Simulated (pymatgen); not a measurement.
# GaCl₃: X-ray and neutron lines compared

GaCl₃ in the monoclinic space group C2/m; a = 11.948 Å, b = 6.855 Å, c = 7.050 Å and β = 125.7°. Both patterns were computed from this one structure by kinematic theory, for Cu Kα radiation (1.5418 Å) and neutrons of 1.594 Å (nuclear scattering alone). The axis Q = 4π sin θ/λ doesn’t depend on the wavelength, so lines of the same planes stand at the same place.

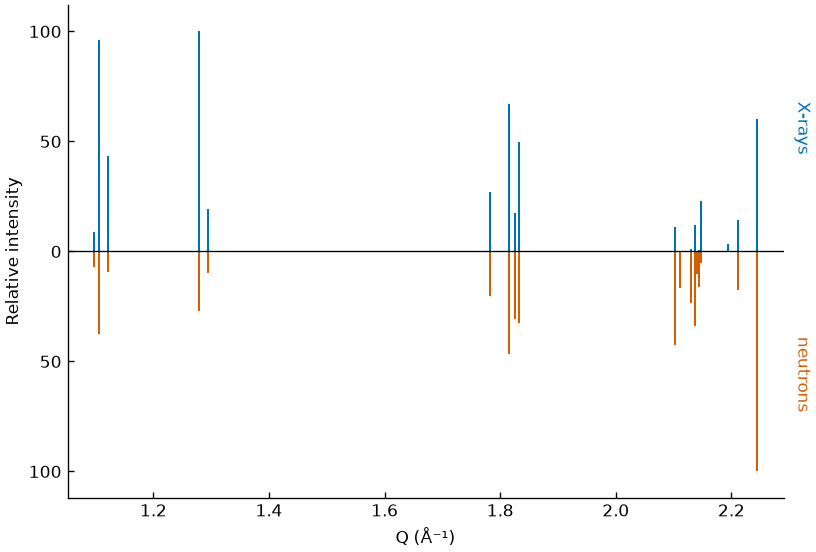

In the range that both cover, (111̄) (d = 4.915 Å) is the strongest line with X-rays and (220) (d = 2.800 Å) with neutrons. (220) goes from 60 % with X-rays to 100 % with neutrons. (111̄) goes from 100 % with X-rays to 27 % with neutrons. X-rays scatter from electrons, so Ga with 31 of them outweighs Cl with 17, and the atoms' scattering falls off towards high Q. Neutrons scatter from nuclei, without such a fall-off, and with scattering lengths that have nothing to do with the number of electrons: 7.3 fm for Ga and 9.6 fm for Cl. The X-ray pattern was computed with B factors of 1.3 to 1.7 Å², the neutron pattern with the atoms at rest. Both patterns are scaled to their strongest line in the range shown; lines under about 0.5 % are missing.

What the underlying runs cost (pymatgen, GaCl3), all on 1 thread of Arm Neoverse V2, shared host:

| run | wall time |
| --- | --- |
| X-ray powder pattern | 1.3 s |
| neutron powder pattern | 1.3 s |
